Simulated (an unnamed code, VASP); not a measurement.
**AlN: VASP beside the unnamed code**

Aim: how closely do two programs agree when they are given the same cell, functional and k mesh? The cell comes out of the VASP series on this material, whose earlier steps may have relaxed, scaled or displaced it; both programs get it as it stands.

Method: plane waves, with VASP 6.6.1 beside it; relaxation of cell and atoms at PBE and relaxation of cell and atoms at r2SCAN, in the unnamed code.

## 1. Set-up

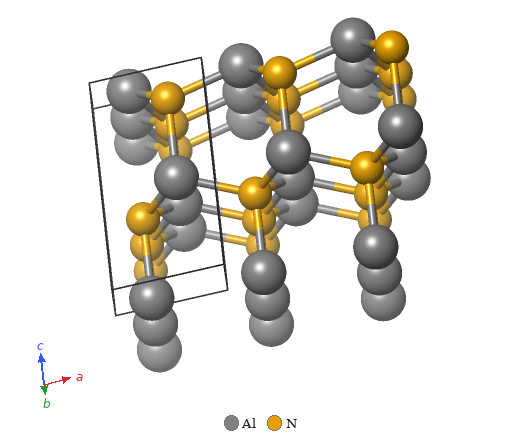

Start, viewed from a free direction; aluminium grey, nitrogen orange. 3×3×1 cells are drawn. Some periodic images of atoms are drawn too.

## 2. VASP: relaxation of cell and atoms, PBE

The relaxed volume is the usual yardstick between codes: its relative difference is about their pressure difference at one cell divided by the bulk modulus.

Lines of VASP's logs that name or quote its potential files are left out.

The input, INCAR:

```
SYSTEM = AlN
PREC = Accurate
ENCUT = 520
EDIFF = 1E-07
NELM = 100
ISMEAR = 0
SIGMA = 0.03
LREAL = .FALSE.
ALGO = Normal
GGA = PE
NBANDS = 14
LORBIT = 11
LWAVE = .FALSE.
LCHARG = .FALSE.
KPAR = 8
IBRION = 2
NSW = 50
ISIF = 3
EDIFFG = -0.002
```

The input, POSCAR:

```
AlN
1.0
    3.1285897446      0.0000000000      0.0000000000
   -1.5642948723      2.7094381969      0.0000000000
    0.0000000000      0.0000000000      5.0161881909
Al N
2 2
Direct
    0.6666666667      0.3333333333      0.5017445138
    0.3333333333      0.6666666667      0.0017445138
    0.6666666667      0.3333333333      0.8832554862
    0.3333333333      0.6666666667      0.3832554862
```

The input, KPOINTS:

```
Automatic mesh
0
Gamma
12 12 6
0 0 0
```

PAW data sets: Al and N (PBE family, release 64).

Launch:

```bash
mpirun -np 8 vasp_std
```

Numbers of over 12 decimals in the logs are rounded to 6 here.

The log of the run:

```text
[banner, memory and clock lines left out]
running    8 mpi-ranks, on    1 nodes
 distrk:  each k-point on    1 cores,    8 groups
 distr:  one band on    1 cores,    1 groups

 POSCAR found type information on POSCAR AlN
 POSCAR found :  2 types and       4 ions
|                                                                             |
|           W    W    AA    RRRRR   N    N  II  N    N   GGGG   !!!           |
|           W    W   A  A   R    R  NN   N  II  NN   N  G    G  !!!           |
|           W    W  A    A  R    R  N N  N  II  N N  N  G       !!!           |
|           W WW W  AAAAAA  RRRRR   N  N N  II  N  N N  G  GGG   !            |
|           WW  WW  A    A  R   R   N   NN  II  N   NN  G    G                |
|           W    W  A    A  R    R  N    N  II  N    N   GGGG   !!!           |
|                                                                             |
|     For optimal performance we recommend to set                             |
|       NCORE = 2 up to number-of-cores-per-socket                            |
|     NCORE specifies how many cores store one orbital (NPAR=cpu/NCORE).      |
|     This setting can greatly improve the performance of VASP for DFT.       |
|     The default, NCORE=1 might be grossly inefficient on modern             |
|     multi-core architectures or massively parallel machines. Do your        |
|     Unfortunately you need to use the default for GW and RPA                |
|     calculations (for HF NCORE is supported but not extensively tested      |
|     yet).                                                                   |
|                                                                             |

 LDA part: xc-table for (Slater+PW92), standard interpolation
 POSCAR, INCAR and KPOINTS ok, starting setup
 FFT: planning ... GRIDC
 FFT: planning ... GRID_SOFT
 FFT: planning ... GRID
 WAVECAR not read
 entering main loop
       N       E                     dE             d eps       ncg     rms          rms(c)
DAV:   1     0.464694768241E+02    0.46469E+02   -0.73668E+03  2128   0.102E+03
DAV:   2    -0.305176079651E+02   -0.76987E+02   -0.69990E+02  2948   0.203E+02
DAV:   3    -0.344331248388E+02   -0.39155E+01   -0.38966E+01  2866   0.481E+01
DAV:   4    -0.344616479801E+02   -0.28523E-01   -0.28517E-01  2338   0.471E+00
DAV:   5    -0.344620135104E+02   -0.36553E-03   -0.36551E-03  2812   0.545E-01    0.121E+01
DAV:   6    -0.297570348689E+02    0.47050E+01   -0.13206E+01  2656   0.270E+01    0.419E+00
DAV:   7    -0.297924726157E+02   -0.35438E-01   -0.79586E-01  2344   0.621E+00    0.291E+00
DAV:   8    -0.297866315617E+02    0.58411E-02   -0.82545E-02  2524   0.272E+00    0.573E-01
DAV:   9    -0.297799503911E+02    0.66812E-02   -0.22164E-02  2836   0.108E+00    0.252E-01
DAV:  10    -0.297806404497E+02   -0.69006E-03   -0.29797E-03  2434   0.369E-01    0.150E-01
DAV:  11    -0.297805333512E+02    0.10710E-03   -0.26656E-04  2698   0.127E-01    0.370E-02
DAV:  12    -0.297805357728E+02   -0.24217E-05   -0.15472E-05  2512   0.346E-02    0.107E-02
DAV:  13    -0.297805357618E+02    0.11010E-07   -0.52030E-06  2770   0.173E-02    0.666E-03
DAV:  14    -0.297805357278E+02    0.34021E-07   -0.48314E-07  2560   0.618E-03
   1 F= -.29780536E+02 E0= -.29780536E+02  d E =-.297805E+02
 curvature:   0.00 expect dE= 0.000E+00 dE for cont linesearch  0.000E+00
 trial: gam= 0.00000 g(F)=  0.305E-10 g(S)=  0.385E-06 ort = 0.000E+00 (trialstep = 0.100E+01)
 search vector abs. value=  0.385E-06
 reached required accuracy - stopping structural energy minimisation
```

Hardware: 8 MPI ranks of AMD EPYC 7R43 (Zen 3), shared host.

Parts of OUTCAR (step 2):

```text
ion  position               nearest neighbor table
   1  0.667  0.333  0.502-   4 1.90   4 1.90   4 1.90   3 1.91   2 3.09   2 3.09   2 3.09   2 3.09
                             2 3.09   2 3.09
   2  0.333  0.667  0.002-   3 1.90   3 1.90   3 1.90   4 1.91   1 3.09   1 3.09   1 3.09   1 3.09
                             1 3.09   1 3.09
   3  0.667  0.333  0.883-   2 1.90   2 1.90   2 1.90   1 1.91
   4  0.333  0.667  0.383-   1 1.90   1 1.90   1 1.90   2 1.91

  LATTYP: Found a hexagonal cell.
 ALAT       =     3.1285897446
 C/A-ratio  =     1.6033384369

 Subroutine GETGRP returns: Found 12 space group operations
 (whereof  6 operations were pure point group operations)

The static configuration has the point symmetry C_3v.
 The point group associated with its full space group is C_6v.

 Found     76 irreducible k-points:

   k-points           NKPTS =     76   k-points in BZ     NKDIM =     76   number of bands    NBANDS=     14

   dimension x,y,z NGX =    24 NGY =   24 NGZ =   40
   dimension x,y,z NGXF=    48 NGYF=   48 NGZF=   80

   ENCUT  =  520.0 eV  38.22 Ry    6.18 a.u.   5.82  5.82  9.33*2*pi/ulx,y,z

   NELECT =      16.0000    total number of electrons

 k-points in reciprocal lattice and weights: Automatic mesh
   0.00000000  0.00000000  0.00000000       0.001
   0.08333333  0.00000000  0.00000000       0.007
   0.16666667  0.00000000  0.00000000       0.007
   0.25000000  0.00000000  0.00000000       0.007
   0.33333333  0.00000000  0.00000000       0.007
   0.41666667  0.00000000  0.00000000       0.007
   0.50000000  0.00000000  0.00000000       0.003
   0.08333333  0.08333333  0.00000000       0.007
   0.16666667  0.08333333  0.00000000       0.014
[...]
0.33333333  0.25000000  0.50000000       0.014
   0.33333333  0.33333333  0.50000000       0.002

 average (electrostatic) potential at core
       1 -71.9090       2 -71.9090       3 -60.1338       4 -60.1338

 E-fermi :   6.1524

 k-point     1 :       0.0000    0.0000    0.0000
  band No.  band energies     occupation
    ...
      4       5.1326      2.00000
      5       5.1326      2.00000
      6       5.7751      2.00000
      7       5.7751      2.00000
      8       5.9767      2.00000
      9      10.0329      0.00000
     10      12.4995      0.00000
     11      16.4441      0.00000
     12      17.0158      0.00000
     13      17.0158      0.00000
    ...

 k-point     2 :       0.0833    0.0000    0.0000
  band No.  band energies     occupation
    ...
      4       4.7237      2.00000
      5       5.0177      2.00000
      6       5.3599      2.00000
      7       5.7612      2.00000
      8       5.9391      2.00000
      9      10.4547      0.00000
     10      12.8673      0.00000
     11      16.0905      0.00000
     12      16.4214      0.00000
     13      17.2674      0.00000
    ...

 k-point     3 :       0.1667    0.0000    0.0000
  band No.  band energies     occupation
    ...
      4       3.7278      2.00000
      5       4.4878      2.00000
      6       4.7472      2.00000
      7       5.6932      2.00000
      8       5.8069      2.00000
      9      11.3151      0.00000
     10      13.5639      0.00000
     11      15.0768      0.00000
     12      15.6406      0.00000
     13      17.9295      0.00000
    ...

  Total        0.0032868      0.0032868      0.0032131      0.0000000      0.0000000     -0.0000000
  in kB        0.1238445      0.1238445      0.1210681      0.0000000      0.0000000     -0.0000000
  external PRESSURE =       0.1229190 kB  Pullay stress =       0.0000000 kB

  energy-cutoff  :      520.00
  volume of cell :       42.52
      direct lattice vectors                 reciprocal lattice vectors
     3.128589745  0.000000000  0.000000000     0.319632832  0.184540102  0.000000000
    -1.564294872  2.709438197  0.000000000     0.000000000  0.369080203  0.000000000
     0.000000000  0.000000000  5.016188191     0.000000000  0.000000000  0.199354562

 POSITION                                       TOTAL-FORCE (eV/Angst)
 -----------------------------------------------------------------------------------
      1.56429      0.90315      2.51684        -0.000000     -0.000000     -0.000013
     -0.00000      1.80629      0.00875         0.000000     -0.000000     -0.000013
      1.56429      0.90315      4.43058         0.000000     -0.000000      0.000013
     -0.00000      1.80629      1.92248        -0.000000      0.000000      0.000013
 -----------------------------------------------------------------------------------
    total drift:                               -0.000000      0.000000      0.000695

  FREE ENERGIE OF THE ION-ELECTRON SYSTEM (eV)
  ---------------------------------------------------
  free  energy   TOTEN  =       -29.7805357278 eV

  energy  without entropy=      -29.7805357278  energy(sigma->0) =      -29.78053573

 reached required accuracy - stopping structural energy minimisation

 total charge
# of ion       s       p       d       tot
------------------------------------------
    1        0.366   0.431   0.000   0.797
    2        0.366   0.431   0.000   0.797
    3        1.222   2.627   0.000   3.849
    4        1.222   2.627   0.000   3.849
--------------------------------------------------
tot          3.175   6.116   0.000   9.292

[... 3 further parts left out ...]
```

## 3. The unnamed code: relaxation of cell and atoms, PBE

The unnamed code runs on its default PAW (the set named soft_2) files.

The same cell, functional, mesh and smearing now go to the unnamed code, which takes its cutoff from its data sets.

The input, input.yaml:

```yaml
crystal:
  lattice:
    - [3.1285897446, 0.0, 0.0]
    - [-1.5642948723, 2.7094381969, 0.0]
    - [0.0, 0.0, 5.0161881909]
  atoms:
    - { symbol: Al, position: [0.6666666667, 0.3333333333, 0.5017445138] }
    - { symbol: Al, position: [0.3333333333, 0.6666666667, 0.0017445138] }
    - { symbol: "N", position: [0.6666666667, 0.3333333333, 0.8832554862] }
    - { symbol: "N", position: [0.3333333333, 0.6666666667, 0.3832554862] }
hamiltonian:
  xc: pbe
  pseudopotentials: { kind: paw }
kpoints:
  mp_grid: { grid: [12, 12, 6] }
scf:
  occupations: { method: gaussian, width: 0.03 }
relax:
  f_tol: 0.01
  max_steps: 60
  cell: { stress_tol: 0.05 }
output:
  forces: true
  stress: true
```

Launch:

```bash
dft run input.yaml --threads 4 --pin off --max-ram 9216MiB --backend cpu --events-out ev --progress --plain --runs-dir out
```

The log of the run:

```text
Engine: dft, aarch64-unknown-linux-gnu
Pseudopotentials: kind: paw
Pseudopotential: Al, paw, valence charge 3, recommended cutoff 420 eV (normal), Al.paw
Pseudopotential: N, paw, valence charge 5, recommended cutoff 420 eV (normal), N.paw
Functional definition: PBE
  parameter kappa = 0.804
  parameter beta = 0.066725
  exchange = pbe_x(kappa = kappa, mu = beta*pi^2/3)
  correlation = pbe_c(beta = beta)
Crystal: 4 atoms, lattice volume = 42.521 Å³
Basis set: ecut = 420 eV, 833 PW (Γ), exchange–correlation on 48×48×72 points (8 copies of the dense FFT grid, shifted against one another)
Bands: 12, of which v1, the nominal top of the filled ones, is band 8 counted from 1 (7 counted from 0)
Symmetry: 12 space group operations
Space group: P63mc (ITA 186), of the structure as read, at distance tolerance 3.5e-5 Å
k-points: 76 of 864 (time reversal used)
Non-local potential: Al, projectors of the file, l = 0: 2, l = 1: 2, l = 2: 1
Non-local potential: N, projectors of the file, l = 0: 2, l = 1: 2, l = 2: 1
PAW form: soft (Blöchl's): semilocal exchange-correlation on the pseudo side does not see the compensation charge
PAW one-centre angular grid: Al, 110 points (default); XC on 64 Gauss nodes
PAW one-centre angular grid: N, 110 points (default); XC on 64 Gauss nodes
Initial density: superposition of atomic densities (neutral atoms: chi_scale 0, normalization atom), corrected by the library's trained network
Initial wavefunctions: pseudopotential atomic-orbital guess
Functional: x = pbe(κ = 0.804, μ = 0.219515), c = pbe(β = 0.066725)
SCF iter   1: F=—  HF=-1848.507691 eV  |F-HF|=—  |Δ(HF+E_count)|=         —  Δρ=8.19e-4  dr2=1.36e-4  ethr=1.77e-3  ⟨swp⟩=6.0  Hψ=6091  notcnv=0
preconditioner: auto → none  [insulator: Δε(μ)=4.044 eV  Ē_g=12.994 eV  σ=0.030 eV  W_gap=1.00  n_scr=2 (ndim 8)  ℏωp=22.8 eV  f_vac=0.000  D(μ)=0.00/eV (n_scr^D=0)  ε∞_Penn≈4.1]
SCF iter   2: F=—  HF=-1848.507982 eV  |F-HF|=—  |Δ(HF+E_count)|=   2.91e-4  Δρ=3.93e-4  dr2=1.95e-5  ethr=8.52e-7  ⟨swp⟩=2.4  Hψ=2108  notcnv=0
SCF iter   3: F=—  HF=-1848.507909 eV  |F-HF|=—  |Δ(HF+E_count)|=   7.31e-5  Δρ=7.40e-5  dr2=1.01e-6  ethr=1.22e-7  ⟨swp⟩=2.4  Hψ=1498  notcnv=0
iter 4 did not close the SCF: its close was put off for the readings that it lacked (scf_convergence_deferred on its scf_iter line)
SCF iter   4: F=-1848.507912 eV  HF=-1848.507912 eV  |F-HF|=1.03e-8  |Δ(HF+E_count)|=   2.77e-6  Δρ=8.85e-6  dr2=1.50e-8  ethr=6.31e-9  ⟨swp⟩=2.0  Hψ=1496  notcnv=0
iter 5 did not close the SCF: its close was put off for the readings that it lacked (scf_convergence_deferred on its scf_iter line)
SCF iter   5: F=-1848.507912 eV  HF=-1848.507912 eV  |F-HF|=5.32e-10  |Δ(HF+E_count)|=   1.25e-8  Δρ=2.19e-6  dr2=8.89e-10  ethr=9.35e-11  ⟨swp⟩=2.5  Hψ=1523  notcnv=0
SCF iter   6: F=-1848.507912 eV  HF=-1848.507912 eV  |F-HF|=4.55e-12  |Δ(HF+E_count)|=  2.72e-10  Δρ=3.10e-7  dr2=1.65e-11  ethr=5.56e-12  ⟨swp⟩=1.1  Hψ=2663  notcnv=0
SCF 1 converged in 6 iterations: F = -1848.507912 eV  dr2 = 1.65e-11
  greatest PAW one-centre occupation: 0.787 electrons in one spin orbital (limit 2), on the N atom at site 3 (counted from 0), in its partial waves of l = 0
relax step   1: F+E_penalty+E_count = -1848.50791154 eV  Δ(F+E_penalty+E_count) = +0.000e0 eV  max|allowed force component| = 5.888e-4 eV/Å  Δτ_max = 0.0000 Å  P = +0.280 GPa  Ω = 42.521 Å³  (6 SCF iters, dr2 threshold 1.00e-7 eV, accepted)
[...]
relax step   2: F+E_penalty+E_count = -1848.50785824 eV  Δ(F+E_penalty+E_count) = +5.330e-5 eV  max|allowed force component| = 1.615e-4 eV/Å  Δτ_max = 0.0001 Å  P = +0.135 GPa  Ω = 42.551 Å³  energy of the carried Pulay correction = -9.395e-5 eV  (6 SCF iters, dr2 threshold 2.25e-7 eV, accepted)
[...]
relax step   3: F+E_penalty+E_count = -1848.50778283 eV  Δ(F+E_penalty+E_count) = +7.541e-5 eV  max|allowed force component| = 3.262e-4 eV/Å  Δτ_max = 0.0000 Å  P = +0.001 GPa  Ω = 42.580 Å³  energy of the carried Pulay correction = -1.814e-4 eV  (6 SCF iters, dr2 threshold 4.88e-8 eV, accepted)
[...]
relax step   4: F+E_penalty+E_count = -1848.50798755 eV  Δ(F+E_penalty+E_count) = -2.047e-4 eV  max|allowed force component| = 3.285e-4 eV/Å  Δτ_max = 0.0000 Å  P = +0.009 GPa  Ω = 42.580 Å³  stress off target by 9.47e-3 GPa  SCF on the basis re-selected at this cell (its energy is not comparable with the rows above)  (6 SCF iters)
basis re-selected at this cell: Δ(F+E_penalty+E_count) = -2.047e-4 eV, ΔP = +0.008 GPa vs the last step (what re-selecting the basis moved, of the pressure what is left beyond the Pulay correction that the steps carried, after the strain that the cell walked since its last selection, with what the two solves' SCF thresholds leave and, on support functions, any second-order correction that the steps lacked; it is no m [...]
SCF converged after 6 iterations
Free energy (F): -1848.507988 eV
Harris-Foulkes:  -1848.507988 eV  (|F-HF|=2.27e-13)
Internal energy: -1848.507988 eV  (E = F + TS)
E sigma→0 (E₀):  -1848.507988 eV
Fermi energy:    8.960529 eV
--- Per-component energies (eV) ---
  E_band       = 27.855628
  E_kinetic    = 317.320696
  E_local      = -451.604588  (includes V_loc(G=0)·N_el)
  E_nonlocal   = 110.505879
  E_hartree    = 156.640765
  E_xc         = -203.250045
  E_vxc        = -215.379996  (∫ρ·V_xc dr)
  E_paw        = -1190.067403  (= ΣΔE_a)
  E_vpaw       = -46.268089  (= ΣTr[D̂ρ^β])
  E_aug_tail   = 0.000195  (compensation charges beyond the density's cutoff)
  E_ewald      = -588.053485
  E_smearing   = -0.000000  (= −TS)
  E_closure    = 0.000000  (closes the sum)
  Σ components = -1848.507988   (vs F -1848.507988, Δ=0.00e0)
--- Forces (eV/Å), atoms counted from 1 ---
  atom   1  Al     0.00000000    -0.00000000     0.00031704
  atom   2  Al     0.00000000     0.00000000     0.00031704
  atom   3  N     -0.00000000    -0.00000000    -0.00033998
  atom   4  N      0.00000000     0.00000000    -0.00033998
  max |Σ_I F_I| component: 4.59e-5 eV/Å
--- Stress (GPa, compression-positive) ---
        0.009466       0.000000       0.000000
        0.000000       0.009466       0.000000
        0.000000       0.000000       0.006673
  P = ⅓ Tr σ = 0.0085 GPa (0.085 kbar)
--- Relaxed structure (3 steps of the walk, 3 accepted, 1 SCFs on fresh bases) ---
  F+E_penalty+E_count = -1848.50798755 eV   max|allowed force component| = 3.285e-4 eV/Å   (the final SCF, on the basis selected at the relaxed cell)
  cell:  # Å, volume = 42.5800 Å³
    - [3.130211, 0.0, 0]
    - [-1.565106, 2.710842, 0]
    - [0, 0, 5.017971]
  atoms:
    - { symbol: Al, position: [0.666667, 0.333333, 0.501726] }
    - { symbol: Al, position: [0.333333, 0.666667, 0.00172644] }
    - { symbol: N, position: [0.666667, 0.333333, 0.883274] }
    - { symbol: N, position: [0.333333, 0.666667, 0.383274] }
```

Wall time 4 s (4 threads of Arm Neoverse V1, shared host); peak memory 0.35 GiB.

## 4. Side by side

Known differences besides the PAW data sets themselves: both relaxations stop at a tolerance, which leaves soft axes loose, and VASP keeps its plane-wave basis; the cutoff is 420 eV in the unnamed code and 520 eV in VASP; VASP leaves aspherical gradient terms in its spheres out (LASPH is not set), the unnamed code keeps them; the unnamed code adds a Pulay correction to the stress that steers its cell, VASP none. Total energies have different zeros and are not compared.

The two programs side by side:

| quantity | unnamed code | VASP | difference |
| --- | --- | --- | --- |
| volume (Å³) | 42.58 | 42.52 | +0.14 % |
| edge a after relaxation, in the typed setting (Å) | 3.130 | 3.129 | +0.05 % |
| edge c after relaxation, in the typed setting (Å) | 5.018 | 5.016 | +0.04 % |

The walks stopped with 0.01 GPa left in the unnamed code and 0.01 GPa in VASP; each walk ends within a tolerance, so the volume difference is uncertain by about these residues over the bulk modulus, most in soft cells.

[end of part 1 of 2]

[Lines on the potential files, build, host, timing and source positions are cut from VASP's logs without a mark.]

[Logs are printed without paths, hosts, clocks, repeated set-up lines and the standing remarks that a program may print on its own settings, such as how far it seeks lower states.]

[Hosts, paths, dates, database ids (printed as entryN), source tags and the programs' standing remarks are cut or masked in the printed files.]
